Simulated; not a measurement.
# Band structure of WSe₂

Two layers of WSe₂; a = 3.290 Å in the plane. The bands below were computed with PBE and spin–orbit coupling (a plane-wave cutoff of 420 eV and 6 × 6 × 1 k-points). Dots are the computed points. Zero is the top of the valence band.

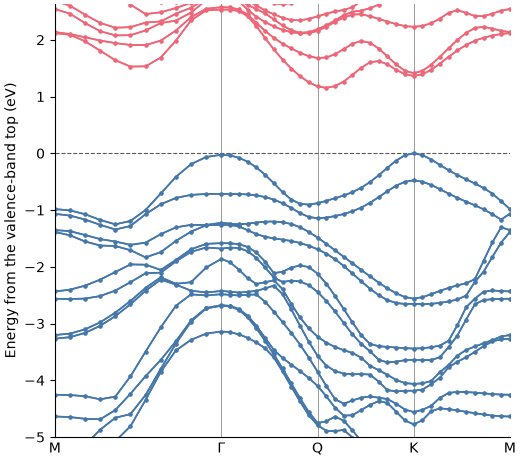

## Exercises

1. Where on the path does the valence band peak?
2. Where is the bottom of the conduction band?
3. Is the gap on this path direct, and how large is it?

## Answers

1. At K.
2. Between Q and K (about 9 % of the way from Q).
3. Indirect, 1.15 eV; the smallest vertical gap is 1.36 eV.

Gaps from PBE tend to fall short of measured ones, often by a third or more.

The run (SCF and bands, PBE+D3(BJ), spin-orbit, WSe2, 6 atoms, k-mesh 6×6×1, cutoff 420 eV) took 1.8 min on 4 threads of Intel Xeon at 2.70GHz, shared host.
